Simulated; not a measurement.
## Geometry relaxation, with input and output: C2H7BO (part 1 of 2)

The run: geometry relaxation of C2H7BO. Method and program: RKS PBE0-D4/def2-TZVP.

The geometry is a transition state displaced along its imaginary mode. The reaction was set up to form C2–H5 and B1–C4 and to break B1–C2 and C4–H5 (atoms counted from 1 in the order of the input); sticks are drawn by distance alone. Figures and captions count atoms from 1; the log counts them from 0 in places.

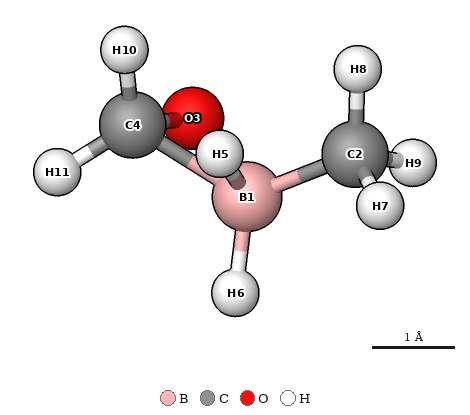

**Figure 1.** The input geometry (ball-and-stick view, seen at a tilt; atoms are numbered from 1 in the order of the input).

### Summary

- outcome: converged
- total energy: −4908.6294 eV
- mean-field energy: −4908.4992 eV
- dispersion energy: −0.1301 eV
- SCF solution under orbital rotations: stable
- largest force (length of the vector) at the end: 0.002 eV/Å
- dipole moment: 1.80 D
- hardware: 4 threads of Arm Neoverse V1, 23 GiB of memory available, shared host
- wall time: 46 s (CPU time 2.8 min)
- peak memory: 0.34 GiB

### Input file
```yaml
crystal:
  periodic: [false, false, false]
  atoms:
    - {symbol: B, position_ang: [-0.362475, 0.002014, 0.568292]}
    - {symbol: C, position_ang: [1.219541, -0.303656, 0.548310]}
    - {symbol: O, position_ang: [-1.207512, -0.928952, -0.190018]}
    - {symbol: C, position_ang: [-1.111168, 0.215499, -0.928838]}
    - {symbol: H, position_ang: [0.169141, 0.625038, -0.442645]}
    - {symbol: H, position_ang: [-0.815441, 0.647020, 1.480714]}
    - {symbol: H, position_ang: [1.830453, 0.545347, 0.881514]}
    - {symbol: H, position_ang: [1.667263, -0.693449, -0.382576]}
    - {symbol: H, position_ang: [1.256770, -1.095272, 1.295531]}
    - {symbol: H, position_ang: [-0.656952, 0.110308, -1.914347]}
    - {symbol: H, position_ang: [-1.989519, 0.875903, -0.915937]}
basis:
  gaussian: {orbitals: def2-TZVP}
hamiltonian: {xc: pbe0, dispersion: d4}
relax: {f_tol: 0.005, max_steps: 200}
```

Launch command:
```bash
dft run in.yaml --threads 4 --pin off --events-out ev --progress --plain --max-ram 9574MiB
```

### What the program printed
```
Functional definition: PBE0
  name "PBE0"
  cite "Adamo & Barone, J. Chem. Phys. 110, 6158 (1999) doi:10.1063/1.478522"
  cite "Perdew, Burke & Ernzerhof, Phys. Rev. Lett. 77, 3865 (1996) doi:10.1103/PhysRevLett.77.3865"
  parent pbe
  parameter a = 0.25
  parameter kappa = 0.804
  parameter beta = 0.06672455060314922
  exchange = (1 - a)*pbe_x(kappa = kappa, mu = beta*pi^2/3) + a*exact_x
  correlation = pbe_c(beta = beta)
988 factors; their error is unknown
mean field evaluation 1: about -4898.6847 eV, gradient 5.9e1 eV
mean field evaluation 2: about -4894.2166 eV, gradient 7.5e1 eV
mean field evaluation 4: about -4906.1818 eV, gradient 3.4e0 eV
mean field evaluation 8: about -4906.2020 eV, gradient 4.8e-2 eV
mean field evaluation 16: about -4906.1938 eV, gradient 6.1e-5 eV
mean field -4906.19379490 eV, -180.2992964251 hartree, gradient 6.1e-5 eV, S^2 0.000000; 0 other end points of the search recorded, 0 dependent functions left out
the calculation of the forces begins
reference -4906.19382492 eV, -180.2992975283 hartree; 16, 16 occupied and 150, 150 virtual orbitals, 988 factors
relax step   1: F+E_penalty+E_count = -4906.32773437 eV  Δ(F+E_penalty+E_count) = +0.000e0 eV  max|allowed force component| = 1.863e0 eV/Å  Δτ_max = 0.0000 Å  (27 SCF iters, accepted)
these checks for a lower state are left out or cut short: starts, cluster_reference, orbital_swaps, neighbouring_geometries, increment
988 factors; their error is unknown
mean field -4906.61873432 eV, -180.3149126606 hartree, gradient 1.0e-5 eV, S^2 0.000000; 0 other end points of the search recorded, 0 dependent functions left out
[... from here on the field's lines of each further geometry are left out, up to the last ...]
relax step   2: F+E_penalty+E_count = -4906.75220716 eV  Δ(F+E_penalty+E_count) = -4.245e-1 eV  max|allowed force component| = 1.745e0 eV/Å  Δτ_max = 0.1456 Å  (30 SCF iters, accepted)
relax step   3: F+E_penalty+E_count = -4907.17708081 eV  Δ(F+E_penalty+E_count) = -4.249e-1 eV  max|allowed force component| = 1.433e0 eV/Å  Δτ_max = 0.1969 Å  (30 SCF iters, accepted)
relax step   4: F+E_penalty+E_count = -4907.40305222 eV  Δ(F+E_penalty+E_count) = -2.260e-1 eV  max|allowed force component| = 1.666e0 eV/Å  Δτ_max = 0.1998 Å  (35 SCF iters, accepted)
relax step   5: F+E_penalty+E_count = -4907.56285258 eV  Δ(F+E_penalty+E_count) = -1.598e-1 eV  max|allowed force component| = 1.117e0 eV/Å  Δτ_max = 0.1959 Å  (29 SCF iters, accepted)
relax step   6: F+E_penalty+E_count = -4907.73295769 eV  Δ(F+E_penalty+E_count) = -1.701e-1 eV  max|allowed force component| = 6.842e-1 eV/Å  Δτ_max = 0.2000 Å  (35 SCF iters, accepted)
relax step   7: F+E_penalty+E_count = -4907.87262377 eV  Δ(F+E_penalty+E_count) = -1.397e-1 eV  max|allowed force component| = 3.716e-1 eV/Å  Δτ_max = 0.2000 Å  (35 SCF iters, accepted)
relax step   8: F+E_penalty+E_count = -4907.93141031 eV  Δ(F+E_penalty+E_count) = -5.879e-2 eV  max|allowed force component| = 8.541e-1 eV/Å  Δτ_max = 0.1977 Å  (35 SCF iters, accepted)
relax step   9: F+E_penalty+E_count = -4907.93850446 eV  Δ(F+E_penalty+E_count) = -7.094e-3 eV  max|allowed force component| = 1.057e0 eV/Å  Δτ_max = 0.1810 Å  (30 SCF iters, accepted)
relax step  10: F+E_penalty+E_count = -4907.98247678 eV  Δ(F+E_penalty+E_count) = -4.397e-2 eV  max|allowed force component| = 6.782e-1 eV/Å  Δτ_max = 0.0531 Å  (30 SCF iters, accepted)
relax step  11: F+E_penalty+E_count = -4908.09335463 eV  Δ(F+E_penalty+E_count) = -1.109e-1 eV  max|allowed force component| = 4.691e-1 eV/Å  Δτ_max = 0.1999 Å  (34 SCF iters, accepted)
relax step  12: F+E_penalty+E_count = -4908.23599048 eV  Δ(F+E_penalty+E_count) = -1.426e-1 eV  max|allowed force component| = 7.972e-1 eV/Å  Δτ_max = 0.1566 Å  (35 SCF iters, accepted)
relax step  13: F+E_penalty+E_count = -4908.42623446 eV  Δ(F+E_penalty+E_count) = -1.902e-1 eV  max|allowed force component| = 6.609e-1 eV/Å  Δτ_max = 0.1933 Å  (35 SCF iters, accepted)
relax step  14: F+E_penalty+E_count = -4908.55849409 eV  Δ(F+E_penalty+E_count) = -1.323e-1 eV  max|allowed force component| = 8.028e-1 eV/Å  Δτ_max = 0.1949 Å  (35 SCF iters, accepted)
relax step  15: F+E_penalty+E_count = -4908.60335025 eV  Δ(F+E_penalty+E_count) = -4.486e-2 eV  max|allowed force component| = 4.372e-1 eV/Å  Δτ_max = 0.1364 Å  (28 SCF iters, accepted)
relax step  16: F+E_penalty+E_count = -4908.62309383 eV  Δ(F+E_penalty+E_count) = -1.974e-2 eV  max|allowed force component| = 2.417e-1 eV/Å  Δτ_max = 0.0900 Å  (30 SCF iters, accepted)
relax step  17: F+E_penalty+E_count = -4908.62716857 eV  Δ(F+E_penalty+E_count) = -4.075e-3 eV  max|allowed force component| = 9.296e-2 eV/Å  Δτ_max = 0.0487 Å  (29 SCF iters, accepted)
relax step  18: F+E_penalty+E_count = -4908.62847149 eV  Δ(F+E_penalty+E_count) = -1.303e-3 eV  max|allowed force component| = 2.361e-2 eV/Å  Δτ_max = 0.0338 Å  (29 SCF iters, accepted)
relax step  19: F+E_penalty+E_count = -4908.62883430 eV  Δ(F+E_penalty+E_count) = -3.628e-4 eV  max|allowed force component| = 1.410e-2 eV/Å  Δτ_max = 0.0274 Å  (30 SCF iters, accepted)
relax step  20: F+E_penalty+E_count = -4908.62897232 eV  Δ(F+E_penalty+E_count) = -1.380e-4 eV  max|allowed force component| = 7.010e-2 eV/Å  Δτ_max = 0.0683 Å  (28 SCF iters, accepted)
relax step  21: F+E_penalty+E_count = -4908.62919232 eV  Δ(F+E_penalty+E_count) = -2.200e-4 eV  max|allowed force component| = 2.853e-2 eV/Å  Δτ_max = 0.0137 Å  (31 SCF iters, accepted)
relax step  22: F+E_penalty+E_count = -4908.62929275 eV  Δ(F+E_penalty+E_count) = -1.004e-4 eV  max|allowed force component| = 7.311e-3 eV/Å  Δτ_max = 0.0106 Å  (31 SCF iters, accepted)
relax step  23: F+E_penalty+E_count = -4908.62934280 eV  Δ(F+E_penalty+E_count) = -5.005e-5 eV  max|allowed force component| = 7.257e-3 eV/Å  Δτ_max = 0.0179 Å  (29 SCF iters, accepted)
relax step  24: F+E_penalty+E_count = -4908.62935891 eV  Δ(F+E_penalty+E_count) = -1.611e-5 eV  max|allowed force component| = 8.934e-3 eV/Å  Δτ_max = 0.0167 Å  (30 SCF iters, accepted)
relax step  25: F+E_penalty+E_count = -4908.62933848 eV  Δ(F+E_penalty+E_count) = +2.043e-5 eV  max|allowed force component| = 2.418e-2 eV/Å  Δτ_max = 0.0052 Å  (31 SCF iters, rejected (line search))
the calculation of the forces begins
reference -4908.49924927 eV, -180.3840203104 hartree; 16, 16 occupied and 150, 150 virtual orbitals, 988 factors
relax step  26: F+E_penalty+E_count = -4908.62936648 eV  Δ(F+E_penalty+E_count) = -7.569e-6 eV  max|allowed force component| = 1.546e-3 eV/Å  Δτ_max = 0.0015 Å  (30 SCF iters, accepted)
```

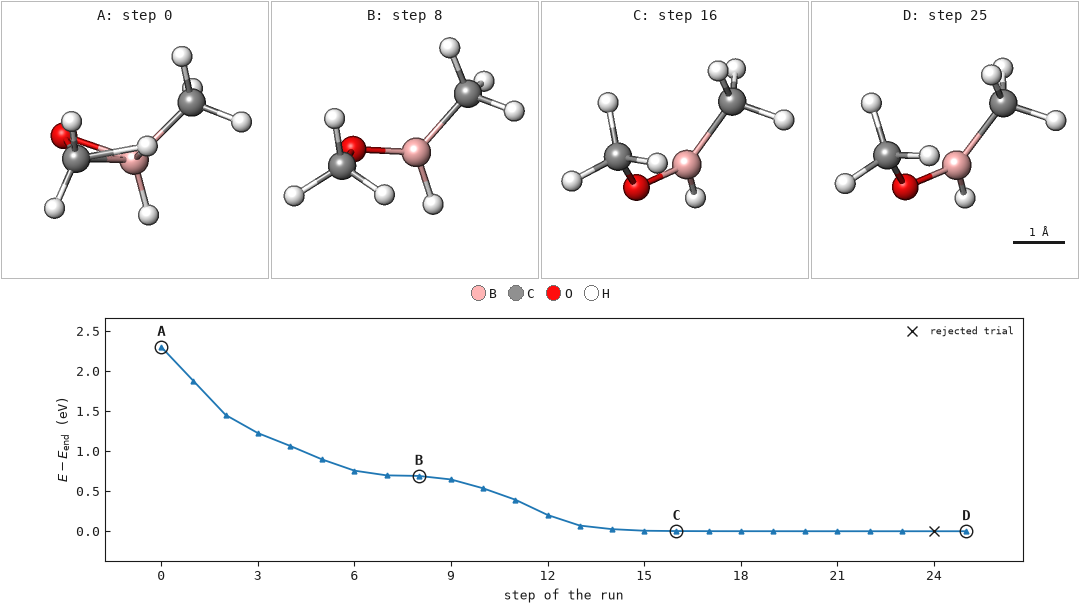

**Figure 2.** Frames of the relaxation (ball-and-stick view, seen at a tilt) above the curves, on which the letters mark them (the first geometry is step 0 here and step 1 in the log).

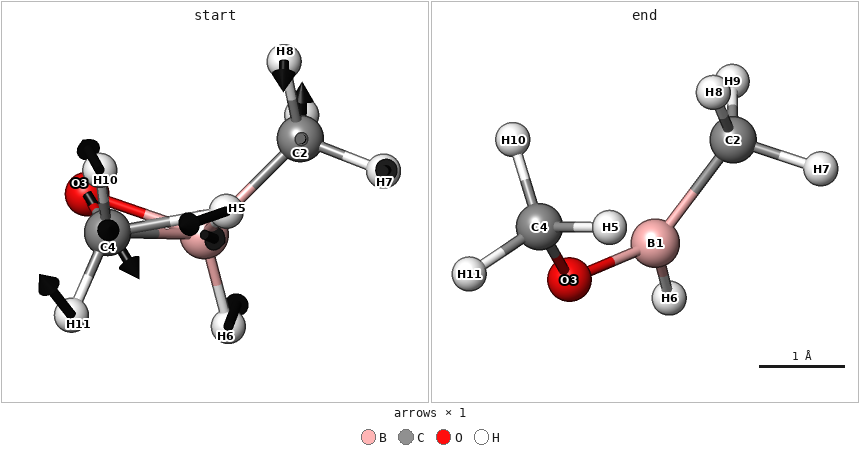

**Figure 3.** Before (left) and after (right) the relaxation, at one scale (ball-and-stick view, seen at a tilt). The black arrows give the displacements, at true length. The atom that moves furthest after the best rigid fit is O3 (1.25 Å). By element the largest moves are O 1.25 Å, H 1.20 Å, B 0.49 Å, C 0.35 Å. Among the contacts that change: B1–H5 1.301 → 2.764 Å, B1–C4 1.687 → 2.428 Å, C4–H5 1.429 → 1.093 Å, B1–O3 1.468 → 1.350 Å. New bonds form: C4–H5 (1.43 → 1.09 Å). Bonds break: B1–C4 (1.69 → 2.43 Å), B1–H5 (1.30 → 2.76 Å). Among the angles that change: B1–O3–C4 73.0° → 122.9°, H5–C4–H10 87.8° → 108.9°, O3–C4–H5 96.9° → 111.4°. Over 25 geometry steps the energy falls by 2.302 eV. Largest force component: 1.9 eV/Å at the start, 0.0015 eV/Å at the end. The line search rejected the trial step at point 24 (counted from 0) and went back. (Atoms are counted from 1 in the order of the input.)

```
988 factors; their error is unknown
mean field -4908.49921814 eV, -180.3840191663 hartree, gradient 1.7e-5 eV, S^2 0.000000; 1 other end points of the search recorded, 0 dependent functions left out
the calculation of the forces begins
reference -4908.49924927 eV, -180.3840203104 hartree; 16, 16 occupied and 150, 150 virtual orbitals, 988 factors
Total energy: -4908.62939761 eV, -180.3888031737 hartree
Atom 0 at    -0.232670    -0.093835     1.056617 Å, force     0.001403    -0.001489    -0.001092 eV/Å
Atom 1 at     1.249355    -0.364366     0.628500 Å, force     0.000092     0.001546     0.000076 eV/Å
Atom 2 at    -1.237858     0.243934     0.220950 Å, force    -0.001457     0.000526    -0.000410 eV/Å
Atom 3 at    -1.059846     0.393151    -1.173666 Å, force     0.000473    -0.000463     0.000764 eV/Å
Atom 4 at    -0.322479     1.167575    -1.400568 Å, force    -0.000238     0.000071    -0.000126 eV/Å
Atom 5 at    -0.560758    -0.174708     2.210073 Å, force     0.000204     0.000588     0.000413 eV/Å
Atom 6 at     1.906294     0.345422     1.144883 Å, force    -0.000144    -0.000855    -0.000073 eV/Å
Atom 7 at     1.460780    -0.306831    -0.440705 Å, force    -0.000199    -0.000016     0.000554 eV/Å
Atom 8 at     1.558689    -1.351860     0.988349 Å, force    -0.000338    -0.000149    -0.000056 eV/Å
Atom 9 at    -0.741438    -0.544928    -1.635924 Å, force     0.000067     0.000379     0.000130 eV/Å
Atom 10 at    -2.019967     0.686247    -1.598509 Å, force     0.000138    -0.000138    -0.000180 eV/Å
Dipole moment:     0.173220     0.007800    -0.332177 e Å
```

### Trajectory as extended XYZ (Å, eV, eV/Å), 26 frames, from step=1 to step=26
```
11
Properties=species:S:1:pos:R:3:forces:R:3 step=1 energy=-4906.32773
B    -0.3625    0.0020    0.5683   -0.1151  -0.4203   0.1772
C     1.2195   -0.3037    0.5483    0.5285  -0.3898   0.3454
O    -1.2075   -0.9290   -0.1900    0.2783   0.1052   0.4085
C    -1.1112    0.2155   -0.9288    0.7124   0.3796  -0.2588
H     0.1691    0.6250   -0.4426   -1.8628   0.7925  -0.8925
H    -0.8154    0.6470    1.4807    0.0501  -0.0680  -0.2433
H     1.8305    0.5453    0.8815   -0.1265  -0.2247   0.1042
H     1.6673   -0.6934   -0.3826   -0.3384   0.0345   0.2702
H     1.2568   -1.0953    1.2955    0.5187  -0.1603   0.1772
H    -0.6570    0.1103   -1.9143   -0.1379  -0.1823  -0.2451
H    -1.9895    0.8759   -0.9159    0.4926   0.1336   0.1570
11
Properties=species:S:1:pos:R:3:forces:R:3 step=2 energy=-4906.75221
B    -0.3555   -0.0018    0.5589    0.8392  -1.0350   0.9166
C     1.2300   -0.3244    0.5829   -0.0567  -0.4150   0.4061
O    -1.2090   -0.9221   -0.1848    0.0857   0.4353   0.0964
C    -1.1040    0.2075   -0.9546    0.8951   0.4405  -0.2458
H     0.0584    0.7155   -0.4701   -1.7454   0.4857  -1.2227
H    -0.8198    0.6349    1.4617   -0.1229   0.1368  -0.1475
H     1.8281    0.5263    0.9211   -0.0195  -0.0351   0.0254
H     1.6468   -0.6839   -0.3657   -0.1141  -0.0081   0.0818
H     1.3569   -1.1292    1.3180    0.1387   0.0602  -0.0254
H    -0.7046    0.0481   -1.9638   -0.0908  -0.0083   0.0948
H    -1.9272    0.9289   -0.9037    0.1908  -0.0570   0.0203
11
Properties=species:S:1:pos:R:3:forces:R:3 step=3 energy=-4907.17708
B    -0.3285   -0.0297    0.5745    0.8249  -1.4334   1.1950
C     1.2427   -0.3571    0.6180   -0.2453   0.7837  -0.6494
O    -1.1996   -0.9056   -0.1837    0.1606   0.1991   0.3944
C    -1.0654    0.2192   -0.9638   -0.4980   0.7452  -0.1844
H    -0.1154    0.7738   -0.5417   -0.2559   0.7625  -0.6496
H    -0.8217    0.6356    1.4434   -0.0876   0.1778  -0.1341
H     1.8319    0.5141    0.9454   -0.1095  -0.2163  -0.0824
H     1.6357   -0.6967   -0.3541   -0.0851   0.0307   0.2575
H     1.4155   -1.1372    1.3261    0.1558  -0.6897   0.6301
H    -0.7154    0.0307   -1.9624    0.1563  -0.1387  -0.6058
H    -1.8797    0.9525   -0.9018   -0.0162  -0.2209  -0.1712
11
Properties=species:S:1:pos:R:3:forces:R:3 step=4 energy=-4907.40305
B    -0.3258   -0.1030    0.6649    1.2092  -1.6656  -1.1799
C     1.2337   -0.3851    0.6241    0.1329  -0.0539   0.2436
O    -1.1480   -0.8891   -0.2194    0.0084   0.0958   0.8648
C    -1.0435    0.2638   -0.9749   -0.1656   0.9820  -0.3520
H    -0.2300    0.9328   -0.5028   -0.2204   0.2048  -0.4275
H    -0.8037    0.6011    1.4288   -0.7901   0.7743   1.1283
H     1.8399    0.5103    0.8098   -0.0647  -0.0807   0.0147
H     1.5599   -0.8374   -0.3220   -0.1061   0.0519   0.1519
H     1.4936   -1.0927    1.4226   -0.0316   0.0194  -0.0405
H    -0.6429    0.0900   -1.9686    0.0221  -0.0598  -0.2466
H    -1.9331    0.9092   -0.9624    0.0058  -0.2681  -0.1569
11
Properties=species:S:1:pos:R:3:forces:R:3 step=5 energy=-4907.56285
B    -0.2741   -0.1453    0.6922   -0.6817  -0.3115   0.3141
C     1.2570   -0.4183    0.6530    0.4257  -0.2396   0.5810
O    -1.1170   -0.8538   -0.2223    0.4344   0.3757   0.9245
C    -1.0393    0.2971   -1.0098   -0.3044   0.5693  -1.1173
H    -0.3540    1.0652   -0.5766    0.4928   0.0331  -0.0256
H    -0.8133    0.6034    1.5238    0.3029  -0.5157  -0.4621
H     1.8585    0.4793    0.8062    0.0299   0.0792   0.0555
H     1.5452   -0.8777   -0.2868    0.1290  -0.1549  -0.1954
H     1.5568   -1.1162    1.4660   -0.2569   0.2950  -0.3516
H    -0.6606    0.0833   -2.0300   -0.1651   0.1379   0.5265
H    -1.9592    0.8827   -1.0157   -0.4067  -0.2684  -0.2497
11
Properties=species:S:1:pos:R:3:forces:R:3 step=6 energy=-4907.73296
B    -0.2396   -0.1777    0.7721   -0.5722  -0.5569  -0.3781
C     1.2945   -0.4513    0.6884    0.0490  -0.1041   0.1876
O    -1.0868   -0.7664   -0.2092    0.5980   0.6842   0.6658
C    -1.0608    0.3629   -1.0661   -0.4775   0.5832  -0.2660
H    -0.4641    1.2111   -0.6577    0.2478  -0.2257  -0.1152
H    -0.7752    0.4976    1.6294    0.1783  -0.1089  -0.1229
H     1.9082    0.4497    0.7680   -0.0278   0.0421   0.0414
H     1.5285   -0.9739   -0.2384    0.1491  -0.0405  -0.0489
H     1.6065   -1.0953    1.5258   -0.0922   0.0849  -0.0863
H    -0.6599    0.1123   -2.0565   -0.0033   0.0167   0.2262
H    -2.0512    0.8308   -1.1557   -0.0492  -0.3750  -0.1037
11
Properties=species:S:1:pos:R:3:forces:R:3 step=7 energy=-4907.87262
B    -0.2106   -0.2171    0.8163    0.1467   0.2746   0.3280
C     1.3169   -0.4918    0.7133    0.0700  -0.2474   0.0639
O    -1.0633   -0.6421   -0.1702   -0.1950   0.3587  -0.3654
C    -1.1004    0.4330   -1.1100   -0.3716  -0.0325  -0.3030
H    -0.5658    1.3373   -0.7748    0.0479  -0.1694   0.0172
H    -0.6776    0.4376    1.7275    0.0688  -0.1334   0.0075
H     1.9125    0.4203    0.8059   -0.0130   0.0490   0.0611
H     1.5743   -1.0042   -0.2154    0.0957  -0.0139   0.0130
H     1.6163   -1.1291    1.5556    0.0675   0.0215  -0.0031
H    -0.6666    0.1106   -2.0623    0.0537   0.0336   0.1052
H    -2.1357    0.7453   -1.2859    0.0292  -0.1408   0.0756
```
